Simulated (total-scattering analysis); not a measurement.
# Rock-salt CaO from 100 to 4060 K: peaks of G(r) and thermal motion

512 atoms of rock-salt CaO were heated step by step at zero pressure. The method: classical molecular dynamics, Morse and Coulomb pair potential with partial charges (Pedone, Malavasi, Menziani, Cormack and Segre, J. Phys. Chem. B 110, 11780 (2006)). On the left stands the X-ray G(r) at four temperatures, each an average over 5.2 ps, on the right the mean square displacement along one direction. The runs at 2320 and 2670 K are left out, neither a sound crystal nor a full liquid.

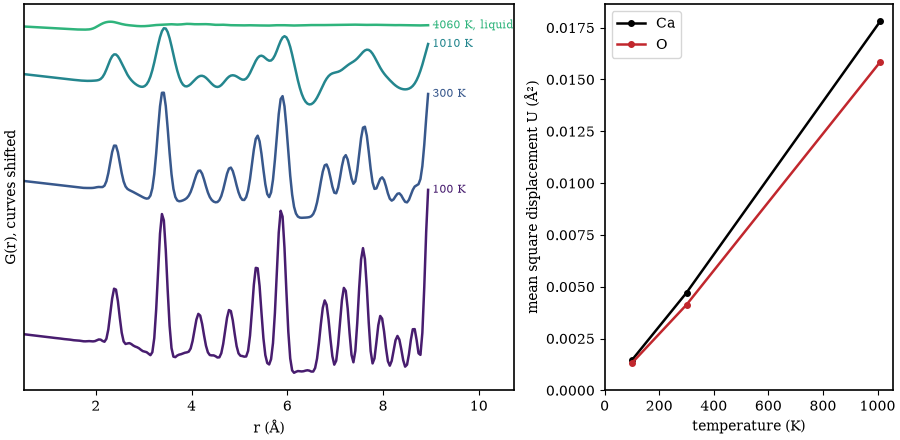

The peaks of G(r) are the distances between atoms; small ripples between them can come from the limited range of Q. Heating makes them wider and lower, since every atom swings further: U of Ca grows from 0.0047 Å² at 300 K to 0.018 Å² at 1010 K. Over that range T rises 3.4-fold and U 3.8-fold, more than in proportion, since the vibrations aren't quite harmonic. The motion is classical, so U goes to zero with the temperature; real atoms keep their zero-point motion. The crystal still holds at 1010 K, and the run at 4060 K is liquid. The melting point can't be read off from that: a small perfect crystal without a surface overheats, so it may even lie below 1010 K.

Unless a measurement is named, the values are calculated.

Run time: 1.8 min on 1 thread of Intel Xeon 6975P-C (Granite Rapids), shared host (LAMMPS, dynamics of 58026 steps in all, CaO, 512 atoms).
